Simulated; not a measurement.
## Ga_i (4-fold void) in GaN (F-43m), charge 0

How does the lattice of GaN (F-43m) respond to Ga_i (4-fold void) at charge 0, and which states lie at the filling edge? The model is a cell of 54 host atoms with 1 Ga put in.

Method: plane-wave PAW DFT, r2SCAN and PBEsol; relaxation and single points of a defect supercell.

## (1) The starting structure

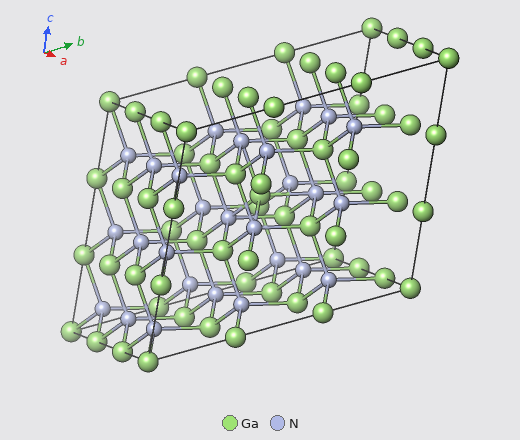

The starting structure, seen slightly off an axis (gallium green, nitrogen light blue). Bonds to atoms that aren't drawn are left out. Some periodic images of atoms are drawn too.

The cell holds 55 atoms: 28 Ga and 27 N. Its edges and angles: a = 9.542 Å, b = 9.542 Å, c = 9.542 Å, α = 60.0°, β = 60.0°, γ = 60.0°. It derives from GaN (space group F-43m). Nearest the centre at fractional (0.167, 0.833, 0.833): Ga55 at 0.00 Å, N18 at 1.95 Å, N36 at 1.95 Å, N14 at 1.95 Å, N6 at 1.95 Å, Ga35 at 2.25 Å, Ga31 at 2.25 Å, Ga23 at 2.25 Å.

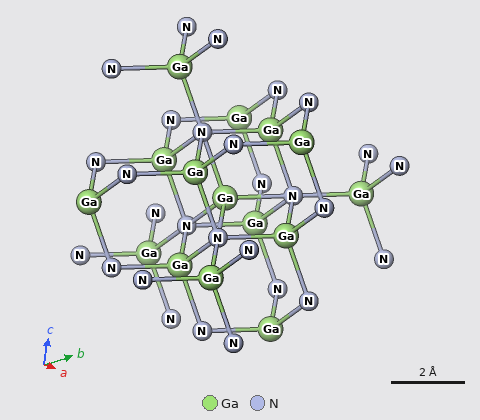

The atoms within 5 Å of the centre.

As a file:

```xyz
55
Lattice="0.0000 6.7473 6.7473 6.7473 0.0000 6.7473 6.7473 6.7473 0.0000" Properties=species:S:1:pos:R:3 pbc="T T T"
Ga    0.0000    0.0000    0.0000
N     1.1245    1.1245    1.1245
Ga    2.2491    2.2491    0.0000
N     3.3736    3.3736    1.1245
Ga    4.4982    4.4982    0.0000
N     5.6227    5.6227    1.1245
Ga    2.2491    0.0000    2.2491
N     3.3736    1.1245    3.3736
Ga    4.4982    2.2491    2.2491
N     5.6227    3.3736    3.3736
Ga    6.7473    4.4982    2.2491
N     7.8718    5.6227    3.3736
Ga    4.4982    0.0000    4.4982
N     5.6227    1.1245    5.6227
Ga    6.7473    2.2491    4.4982
N     7.8718    3.3736    5.6227
Ga    8.9964    4.4982    4.4982
N    10.1209    5.6227    5.6227
Ga    0.0000    2.2491    2.2491
N     1.1245    3.3736    3.3736
Ga    2.2491    4.4982    2.2491
N     3.3736    5.6227    3.3736
Ga    4.4982    6.7473    2.2491
N     5.6227    7.8718    3.3736
Ga    2.2491    2.2491    4.4982
N     3.3736    3.3736    5.6227
Ga    4.4982    4.4982    4.4982
N     5.6227    5.6227    5.6227
Ga    6.7473    6.7473    4.4982
N     7.8718    7.8718    5.6227
Ga    4.4982    2.2491    6.7473
N     5.6227    3.3736    7.8718
Ga    6.7473    4.4982    6.7473
N     7.8718    5.6227    7.8718
Ga    8.9964    6.7473    6.7473
N    10.1209    7.8718    7.8718
Ga    0.0000    4.4982    4.4982
N     1.1245    5.6227    5.6227
Ga    2.2491    6.7473    4.4982
N     3.3736    7.8718    5.6227
Ga    4.4982    8.9964    4.4982
N     5.6227   10.1209    5.6227
Ga    2.2491    4.4982    6.7473
N     3.3736    5.6227    7.8718
Ga    4.4982    6.7473    6.7473
N     5.6227    7.8718    7.8718
Ga    6.7473    8.9964    6.7473
N     7.8718   10.1209    7.8718
Ga    4.4982    4.4982    8.9964
N     5.6227    5.6227   10.1209
Ga    6.7473    6.7473    8.9964
N     7.8718    7.8718   10.1209
Ga    8.9964    8.9964    8.9964
N    10.1209   10.1209   10.1209
Ga   11.2455    6.7473    6.7473
```

Known beforehand: the electronic dielectric constant, 6.00, and the static one, 10.56, computed on the host (DFPT, PBEsol, on the r2SCAN cell), and a cell off the functional's own equilibrium shifts the ionic part.

The cell's shortest repeat is 9.5 Å.

Spin is on, and the cell's moment is fixed at 1 μB.

## (2) Relaxation, r2SCAN

Random displacements of about 0.05 Å break the site symmetry at the start, so that the relaxation can reach a distorted minimum if there is one. Forces are taken on a 2×2×2 shifted mesh. The electron count is odd, so at least one spin is unpaired; this run locks the moment at 1 μB.

q0_M1.relax/input.yaml reads:

```yaml
crystal:
  lattice:
    - [0.0, 2.24909694, 2.24909694]
    - [2.24909694, 0.0, 2.24909694]
    - [2.24909694, 2.24909694, 0.0]
  atoms:
    - { symbol: Ga, position: [0.0, 0.0, 0.0] }
    - { symbol: "N", position: [0.25, 0.25, 0.25] }
  supercell: [3, 3, 3]
  defects:
    - { interstitial: { symbol: Ga, position: [0.166667, 0.833333, 0.833333] } }
basis:
  ecutwfc: 500
  xc_grid: 2
hamiltonian:
  xc: r2scan
  pseudopotentials: { kind: paw, paw: { folder: soft_1 } }
kpoints:
  mp_grid: { grid: [2, 2, 2], shift: [0.5, 0.5, 0.5] }
magnetization:
  spin_polarized: true
  initial_magnetization: 1
  spin_locking: { lock_magnetization: hard }
scf:
  occupations: { method: fixed }
  max_iter: 80
output:
  forces: true
  charged_corrections: { epsilon: 6.0, static_epsilon: 10.56 }
relax:
  f_tol: 0.02
  max_steps: 80
  random_displacement: { amplitude: 0.05, seed: 769 }
checkpoint:
  write: "../q0_M1.relax.run"
  compress: false
  write_wavefunctions: true
  write_every: 100000
```

On the command line:

```
$ dft run input.yaml --threads 4 --pin off --max-ram 15073MiB --backend cpu --events-out ev --progress --plain --runs-dir out
```

Numbers of over 12 decimals in the logs are rounded to 6 here.

Output:

```text
[... repeated set-up lines and file paths are left out, and long positions are rounded to six places ...]
Warning: This run holds its total moment fixed (magnetization.spin_locking.lock_magnetization: hard) and mixes its density by anderson or broyden (scf.mixing.algorithm, typed or taken by auto). [...]
Engine: dft, aarch64-unknown-linux-gnu
Pseudopotentials: kind: paw
Pseudopotential: Ga, paw, valence charge 13, recommended cutoff 500 eV (meta_gga), soft_1/Ga.paw
Pseudopotential: N, paw, valence charge 5, recommended cutoff 500 eV (meta_gga), soft_1/N.paw
Functional definition: r2SCAN
  parameter k0 = 0.174
  parameter k1 = 0.065
  parameter a1 = 4.9479
  exchange = r2scan_x(k0 = k0, k1 = k1, a1 = a1)
  correlation = r2scan_c
Crystal: 55 atoms, lattice volume = 614.353 Å³
Basis set: ecut = 500 eV, 15593 PW (Γ), exchange–correlation on 144×144×144 points (8 copies of the dense FFT grid, shifted against one another)
Bands: 305, of which v1, the nominal top of the filled ones, is band 250 counted from 1 (249 counted from 0)
Symmetry: 1 space group operations
k-points: 4 of 8 (time reversal used)
Non-local potential: Ga, projectors of the file, l = 0: 2, l = 1: 2, l = 2: 3, l = 3: 1
Non-local potential: N, projectors of the file, l = 0: 2, l = 1: 2, l = 2: 1
PAW form: soft (Blöchl's): semilocal exchange-correlation on the pseudo side does not see the compensation charge
PAW frozen core: Ga, regenerated for the run's functional (the file was generated under x = pbe(κ = 0.804, μ = 0.219515), c = pbe(β = 0.066725))
PAW frozen core: N, regenerated for the run's functional (the file was generated under x = pbe(κ = 0.804, μ = 0.219515), c = pbe(β = 0.066725))
PAW one-centre angular grid: Ga, 590 points (default); XC on 160 Gauss nodes
PAW one-centre angular grid: N, 302 points (default); XC on 160 Gauss nodes
Initial density: superposition of atomic densities (chi_scale 0.1, normalization cell, long waves kept (reshape's long-wave potential 0.21 eV rms))
Starting moments: Σ|m| = 1 μB on 55 of 55 sites
Initial wavefunctions: pseudopotential atomic-orbital guess
Functional: x = r2scan, c = r2scan; τ floored in thin density (d = 2e-4 eV/Å³)
SCF iter   1: F=—  HF=-116550.413440 eV  |F-HF|=—  |Δ(HF+E_count)|=         —  Δρ=5.82e-2 (↑5.63e-2 ↓5.82e-2)  dr2=6.73e1  dr2_τ=1.98e0  dr2_m=3.42e-2  M=1.000 μB ∫|m|=1.003 μB  β_m=1.20  ethr=3.10e-3  ⟨swp⟩=4.0  Hψ=6924  notcnv=0  defer=422
preconditioner: auto → Resta (q_TF=auto, 2.635 Å⁻¹)  ε∞=4.5  [insulator: Δε(μ)=0.187 eV  Ē_g=17.943 eV  n_scr=180 (ndim 8)  ℏωp=33.5 eV  f_vac=0.000  ε∞_Penn≈4.5]
spin=Collinear: Resta preconditioning applied to the charge; magnetization (m = ρ↑ − ρ↓) channel mixes plain (no charge-response kernel on spin).
SCF iter   2: F=—  HF=-116539.476327 eV  |F-HF|=—  |Δ(HF+E_count)|=    1.09e1  Δρ=3.66e-2 (↑3.66e-2 ↓3.62e-2)  dr2=2.43e1  dr2_τ=9.47e-2  dr2_m=1.47e-3  M=1.000 μB ∫|m|=1.028 μB  β_m=1.20  ethr=3.10e-3  ⟨swp⟩=2.5  Hψ=4042  notcnv=0  defer=410  κ⁻¹=1.0e0(r=1)
SCF iter   3: F=—  HF=-116537.443158 eV  |F-HF|=—  |Δ(HF+E_count)|=    2.03e0  Δρ=1.68e-2 (↑1.62e-2 ↓1.68e-2)  dr2=3.71e0  dr2_τ=2.14e-2  dr2_m=1.70e-3  M=1.000 μB ∫|m|=1.048 μB  β_m=1.20  ethr=3.10e-3  ⟨swp⟩=3.0  Hψ=4032  notcnv=0  defer=418  κ⁻¹=7.8e-2(r=2)
SCF iter   4: F=—  HF=-116537.428429 eV  |F-HF|=—  |Δ(HF+E_count)|=   1.47e-2  Δρ=9.31e-3 (↑9.31e-3 ↓9.20e-3)  dr2=1.16e0  dr2_τ=1.12e-2  dr2_m=3.57e-4  M=1.000 μB ∫|m|=1.038 μB  β_m=1.20  ethr=7.44e-4  ⟨swp⟩=2.0  Hψ=2691  notcnv=0  defer=425  κ⁻¹=9.8e-3(r=3)
SCF iter   5: F=—  HF=-116537.356516 eV  |F-HF|=—  |Δ(HF+E_count)|=   7.19e-2  Δρ=2.24e-3 (↑2.24e-3 ↓1.91e-3)  dr2=6.59e-2  dr2_τ=3.90e-4  dr2_m=6.43e-4  M=1.000 μB ∫|m|=1.031 μB  β_m=1.20  ethr=2.33e-4  ⟨swp⟩=2.0  Hψ=3367  notcnv=0  defer=424  κ⁻¹=3.2e-4(r=4)
SCF iter   6: F=—  HF=-116537.383333 eV  |F-HF|=—  |Δ(HF+E_count)|=   2.68e-2  Δρ=1.72e-3 (↑1.44e-3 ↓1.72e-3)  dr2=2.84e-2  dr2_τ=1.72e-4  dr2_m=2.56e-4  M=1.000 μB ∫|m|=1.035 μB  β_m=1.20  ethr=1.32e-5  ⟨swp⟩=2.5  Hψ=4025  notcnv=0  defer=428  κ⁻¹=2.8e-4(r=5)
SCF iter   7: F=—  HF=-116537.404244 eV  |F-HF|=—  |Δ(HF+E_count)|=   2.09e-2  Δρ=6.71e-4 (↑6.71e-4 ↓5.70e-4)  dr2=4.36e-3  dr2_τ=2.42e-5  dr2_m=6.35e-5  M=1.000 μB ∫|m|=1.037 μB  β_m=1.20  ethr=5.69e-6  ⟨swp⟩=2.4  Hψ=4047  notcnv=0  defer=428  κ⁻¹=4.4e-5(r=6)
SCF iter   8: F=—  HF=-116537.405268 eV  |F-HF|=—  |Δ(HF+E_count)|=   1.02e-3  Δρ=2.53e-4 (↑2.29e-4 ↓2.53e-4)  dr2=9.85e-4  dr2_τ=5.44e-6  dr2_m=5.64e-6  M=1.000 μB ∫|m|=1.034 μB  β_m=1.20  ethr=8.73e-7  ⟨swp⟩=2.0  Hψ=4452  notcnv=0  defer=428  κ⁻¹=2.0e-5(r=7)
SCF iter   9: F=—  HF=-116537.405266 eV  |F-HF|=—  |Δ(HF+E_count)|=   2.40e-6  Δρ=8.58e-5 (↑8.58e-5 ↓8.19e-5)  dr2=1.10e-4  dr2_τ=9.98e-7  dr2_m=1.97e-6  M=1.000 μB ∫|m|=1.033 μB  β_m=1.20  ethr=1.97e-7  ⟨swp⟩=2.0  Hψ=4027  notcnv=0  defer=428  κ⁻¹=3.7e-6(r=8)
SCF iter  10: F=—  HF=-116537.405396 eV  |F-HF|=—  |Δ(HF+E_count)|=   1.30e-4  Δρ=4.26e-5 (↑4.25e-5 ↓4.26e-5)  dr2=1.30e-5  dr2_τ=1.93e-7  dr2_m=2.45e-7  M=1.000 μB ∫|m|=1.034 μB  β_m=1.20  ethr=2.20e-8  ⟨swp⟩=2.0  Hψ=4027  notcnv=0  defer=428  κ⁻¹=1.2e-6(r=8)
SCF iter  11: F=—  HF=-116537.405442 eV  |F-HF|=—  |Δ(HF+E_count)|=   4.60e-5  Δρ=2.95e-5 (↑2.95e-5 ↓2.92e-5)  dr2=6.18e-6  dr2_τ=7.44e-8  dr2_m=2.41e-8  M=1.000 μB ∫|m|=1.034 μB  β_m=1.20  ethr=2.00e-9  ⟨swp⟩=3.0  Hψ=6464  notcnv=0  κ⁻¹=7.1e-7(r=8)
SCF iter  12: F=-116537.405472 eV  HF=-116537.405469 eV  |F-HF|=3.35e-6  |Δ(HF+E_count)|=   2.72e-5  Δρ=1.38e-5 (↑1.35e-5 ↓1.38e-5)  dr2=1.81e-6  dr2_τ=1.81e-8  dr2_m=1.95e-8  M=1.000 μB ∫|m|=1.034 μB  ethr=1.24e-9  ⟨swp⟩=3.0  Hψ=6464  notcnv=0
SCF 1 converged in 12 iterations: F = -116537.405472 eV  dr2 = 1.81e-6
  greatest PAW one-centre occupation: 0.994 electrons in one spin orbital (limit 2), on the Ga atom at site 12 (counted from 0), in its partial waves of l = 2
relax step   1: F+E_penalty+E_count = -116537.40547204 eV  Δ(F+E_penalty+E_count) = +0.000e0 eV  max|allowed force component| = 5.834e0 eV/Å  Δτ_max = 0.0000 Å  (12 SCF iters, dr2 threshold 1.00e-5 eV, accepted)
[... the SCF cycles and remarks between the steps are left out from here to the last step ...]
relax step   2: F+E_penalty+E_count = -116540.77410473 eV  Δ(F+E_penalty+E_count) = -3.369e0 eV  max|allowed force component| = 2.466e0 eV/Å  Δτ_max = 0.1088 Å  (8 SCF iters, dr2 threshold 1.00e-4 eV, accepted)
relax step   3: F+E_penalty+E_count = -116541.72844931 eV  Δ(F+E_penalty+E_count) = -9.543e-1 eV  max|allowed force component| = 1.270e-1 eV/Å  Δτ_max = 0.0942 Å  (8 SCF iters, dr2 threshold 1.00e-4 eV, accepted)
[...]
relax step  17: F+E_penalty+E_count = -116542.36846720 eV  Δ(F+E_penalty+E_count) = -6.749e-3 eV  max|allowed force component| = 4.771e-2 eV/Å  Δτ_max = 0.0164 Å  (10 SCF iters, accepted)
SCF iter   1: F=—  HF=-116542.367634 eV  |F-HF|=—  |Δ(HF+E_count)|=         —  Δρ=4.45e-4 (↑4.16e-4 ↓4.45e-4)  dr2=2.30e-3  dr2_τ=8.61e-4  dr2_m=7.29e-6  M=1.000 μB ∫|m|=1.048 μB  β_m=1.20  ethr=3.25e-6  ⟨swp⟩=5.0  Hψ=5572  notcnv=0  defer=428
SCF iter   2: F=—  HF=-116542.369254 eV  |F-HF|=—  |Δ(HF+E_count)|=   1.62e-3  Δρ=3.02e-4 (↑3.02e-4 ↓2.97e-4)  dr2=8.50e-4  dr2_τ=1.98e-6  dr2_m=3.07e-7  M=1.000 μB ∫|m|=1.048 μB  β_m=1.20  ethr=4.62e-7  ⟨swp⟩=2.0  Hψ=4684  notcnv=0  defer=428  κ⁻¹=1.0e0(r=1)
SCF iter   3: F=—  HF=-116542.369187 eV  |F-HF|=—  |Δ(HF+E_count)|=   6.69e-5  Δρ=1.66e-4 (↑1.62e-4 ↓1.66e-4)  dr2=2.55e-4  dr2_τ=8.96e-7  dr2_m=9.83e-8  M=1.000 μB ∫|m|=1.048 μB  β_m=1.20  ethr=1.70e-7  ⟨swp⟩=2.0  Hψ=3819  notcnv=0  defer=404  κ⁻¹=1.1e-1(r=2)
SCF iter   4: F=—  HF=-116542.369199 eV  |F-HF|=—  |Δ(HF+E_count)|=   1.27e-5  Δρ=3.35e-5 (↑3.34e-5 ↓3.35e-5)  dr2=2.10e-5  dr2_τ=1.50e-7  dr2_m=4.55e-8  M=1.000 μB ∫|m|=1.048 μB  β_m=1.20  ethr=5.10e-8  ⟨swp⟩=2.0  Hψ=3928  notcnv=0  defer=404  κ⁻¹=5.3e-3(r=3)
SCF iter   5: F=—  HF=-116542.369192 eV  |F-HF|=—  |Δ(HF+E_count)|=   7.59e-6  Δρ=1.97e-5 (↑1.97e-5 ↓1.85e-5)  dr2=7.52e-6  dr2_τ=2.55e-8  dr2_m=2.36e-8  M=1.000 μB ∫|m|=1.048 μB  β_m=1.20  ethr=4.21e-9  ⟨swp⟩=2.0  Hψ=3827  notcnv=0  defer=403  κ⁻¹=1.1e-3(r=4)
SCF iter   6: F=—  HF=-116542.369195 eV  |F-HF|=—  |Δ(HF+E_count)|=   3.62e-6  Δρ=1.22e-5 (↑1.08e-5 ↓1.22e-5)  dr2=2.64e-6  dr2_τ=9.21e-9  dr2_m=1.82e-8  M=1.000 μB ∫|m|=1.048 μB  β_m=1.20  ethr=1.51e-9  ⟨swp⟩=2.0  Hψ=3813  notcnv=0  defer=403  κ⁻¹=4.9e-4(r=5)
SCF iter   7: F=—  HF=-116542.369196 eV  |F-HF|=—  |Δ(HF+E_count)|=   1.87e-7  Δρ=2.76e-6 (↑2.76e-6 ↓2.67e-6)  dr2=1.44e-7  dr2_τ=6.42e-10  dr2_m=5.95e-9  M=1.000 μB ∫|m|=1.048 μB  β_m=1.20  ethr=5.29e-10  ⟨swp⟩=2.0  Hψ=3949  notcnv=0  defer=403  κ⁻¹=8.2e-5(r=6)
SCF iter   8: F=-116542.369196 eV  HF=-116542.369196 eV  |F-HF|=1.74e-7  |Δ(HF+E_count)|=   1.13e-7  Δρ=1.73e-6 (↑1.73e-6 ↓1.68e-6)  dr2=5.83e-8  dr2_τ=2.28e-10  dr2_m=1.69e-10  M=1.000 μB ∫|m|=1.048 μB  ethr=2.00e-11  ⟨swp⟩=3.0  Hψ=6439  notcnv=0
SCF 18 converged in 8 iterations: F = -116542.369196 eV  dr2 = 5.83e-8
relax step  18: F+E_penalty+E_count = -116542.36919585 eV  Δ(F+E_penalty+E_count) = -7.287e-4 eV  max|allowed force component| = 1.648e-2 eV/Å  Δτ_max = 0.0111 Å  (8 SCF iters, accepted)
NSCF: frozen V_eff on 4 k-points
the band table was solved once a step of the walk had ended and its energy, with any forces and stress, was formed, with the checks that follow a solve (9383 applications of the Hamiltonian). They found nothing against the state; [...]
iter 1 solved again at ethr=1.17e-11 eV; its pass at ethr=3.10e-3 eV (dr2=5.84e-8 eV) is discarded
SCF iter   1: F=—  HF=-116542.369196 eV  |F-HF|=—  |Δ(HF+E_count)|=         —  Δρ=1.73e-6 (↑1.73e-6 ↓1.68e-6)  dr2=5.83e-8  dr2_τ=2.28e-10  dr2_m=1.69e-10  M=1.000 μB ∫|m|=1.048 μB  β_m=1.20  ethr=1.17e-11  ⟨swp⟩=1.0  Hψ=6776  notcnv=0
SCF iter   2: F=-116542.369196 eV  HF=-116542.369196 eV  |F-HF|=9.74e-8  |Δ(HF+E_count)|=   9.78e-8  Δρ=1.32e-6 (↑1.29e-6 ↓1.32e-6)  dr2=3.32e-8  dr2_τ=1.26e-10  dr2_m=1.06e-11  M=1.000 μB ∫|m|=1.048 μB  ethr=1.17e-11  ⟨swp⟩=3.0  Hψ=6256  notcnv=0
SCF 19 converged in 2 iterations: F = -116542.369196 eV  dr2 = 3.32e-8
NSCF: frozen V_eff on 4 k-points
the band table was solved once a step of the walk had ended and its energy, with any forces and stress, was formed, with the checks that follow a solve (7175 applications of the Hamiltonian). They found nothing against the state; [...]
SCF converged after 2 iterations
Stability not checked: this state was not tested for a lower state beside it, because the mixer in use, unlike msr1, does not test its closes by its own steps (another_mixer; see scf.mixing.algorithm and scf.lower_state_search)
Magnetization: 1.0000 μB (250.0000 up, 249.0000 down)
Absolute magnetization: 1.0316 μB (∫|ρ↑−ρ↓|, with the PAW one-centre terms)
Spin contamination: 0.0008 ħ² per cell (⟨S²⟩ above its minimum at these occupations)
Per-site moments (μB) at R_I (Å): [(0.00343679, 0.786567), (0.012131, 0.789091), (0.00246327, 0.800969), [... 52 left out ...]
Free energy (F): -116542.369196 eV
Harris-Foulkes:  -116542.369196 eV  (|F-HF|=9.74e-8)
Internal energy: -116542.369196 eV  (E = F + TS)
E sigma→0 (E₀):  -116542.369196 eV
Fermi energy:    13.046374 (↑ 13.361961, ↓ 12.063009) eV
--- Per-component energies (eV) ---
  E_band       = -262.224359
  E_kinetic    = 6636.705730
  E_local      = -39118.844553  (includes V_loc(G=0)·N_el)
  E_nonlocal   = -1523.440923
  E_hartree    = 25001.453548
  E_xc         = -3198.390497
  E_vxc        = -3856.706598  (∫ρ·V_xc dr)
  E_paw        = -59816.596231  (= ΣΔE_a)
  E_vpaw       = -12613.120847  (= ΣTr[D̂ρ^β])
  E_aug_tail   = 0.000703  (compensation charges beyond the density's cutoff)
  E_vtau       = 210.274887  (kinetic-family band-sum trace: ∫τ·v_τ [+ j·A + Jᵃ·Aᵃ] dr)
  E_ewald      = -44504.172893
  E_core_change = -19.084079  (= ΣΔE_core)
  E_smearing   = -0.000000  (= −TS)
  E_closure    = -0.000000  (closes the sum)
  Σ components = -116542.369196   (vs F -116542.369196, Δ=0.00e0)
--- Forces (eV/Å), atoms counted from 1 ---
  atom   1  Ga    -0.00531975    -0.00056775     0.00032223
  atom   2  N     -0.00187475    -0.00181438    -0.00296162
  [... 2 atoms left out ...]
  atom   5  Ga     0.00744591    -0.00623328     0.00108535
  atom   6  N      0.00344696    -0.00509649     0.00398112
  [... 6 atoms left out ...]
  atom  13  Ga     0.00690496     0.00521015    -0.00496500
  atom  14  N      0.00368695     0.00271434    -0.00223808
  [... 3 atoms left out ...]
  atom  18  N     -0.00721476     0.00588424     0.01272151
  [... 4 atoms left out ...]
  atom  23  Ga     0.00795944    -0.00468038    -0.00499434
  [... 7 atoms left out ...]
  atom  31  Ga     0.00801169     0.00288593    -0.00230704
  [... 3 atoms left out ...]
  atom  35  Ga    -0.01084568     0.00442526     0.00028372
  atom  36  N     -0.01648072     0.00700367     0.00331230
  [... 18 atoms left out ...]
  atom  55  Ga     0.00583525     0.00455623     0.00830292
  max |Σ_I F_I| component: 3.81e-4 eV/Å
--- Band table (eV; the first three rows and the last of 8) ---
  k-point 0 ↑: bands = ["-7.0999", "-6.6083", "-6.4426", "-6.4055", [... 297 left out ...] "19.4472", "19.4981", "19.9384", "20.1929"]
  k-point 1 ↑: bands = ["-6.9191", "-6.7454", "-6.5737", "-6.4728", [... 297 left out ...] "19.4023", "19.5496", "19.6679", "19.7671"]
  [... further k-points left out ...]
--- Relaxed structure (18 steps of the walk, 15 accepted, 0 SCFs on fresh bases) ---
  F+E_penalty+E_count = -116542.36919585 eV   max|allowed force component| = 1.648e-2 eV/Å
  atoms:
    - { symbol: Ga, position: [-0.006861, 0.006976, 0.007532] }
    - { symbol: N, position: [0.085209, 0.083577, 0.084148] }
    [... 2 atoms left out ...]
    - { symbol: Ga, position: [-0.010863, -0.002194, 0.661019] }
    - { symbol: N, position: [0.090039, 0.069471, 0.752727] }
    [... 6 atoms left out ...]
    - { symbol: Ga, position: [-0.010900, 0.660411, -0.001600] }
    - { symbol: N, position: [0.090025, 0.752156, 0.069952] }
    [... 3 atoms left out ...]
    - { symbol: N, position: [0.045269, 0.747856, 0.748556] }
    [... 4 atoms left out ...]
    - { symbol: Ga, position: [0.353904, 0.025768, 0.656063] }
    [... 7 atoms left out ...]
    - { symbol: Ga, position: [0.353800, 0.655597, 0.026168] }
    [... 3 atoms left out ...]
    - { symbol: Ga, position: [0.310490, 0.652502, 0.652862] }
    - { symbol: N, position: [0.440821, 0.785842, 0.786260] }
    [... 18 atoms left out ...]
    - { symbol: Ga, position: [0.224809, 0.806471, 0.806813] }
```

Wall time 33 min (4 threads of Arm Neoverse V2, shared host); peak memory 6.2 GiB; 2.1 h of CPU time.

(Continued in part 2 of 2.)

[Logs are printed without paths, hosts, clocks, repeated set-up lines and the standing remarks that a program may print on its own settings, such as how far it seeks lower states.]

[Hosts, paths, dates, database ids (printed as entryN), source tags and the programs' standing remarks are cut or masked in the printed files.]

[A defect's name tells the site on which it was built; relaxed atoms can leave that site.]

[For some hosts the program warned that the k-mesh of the response run may be too coarse for force constants and the static dielectric constant; such warnings are not shown here.]
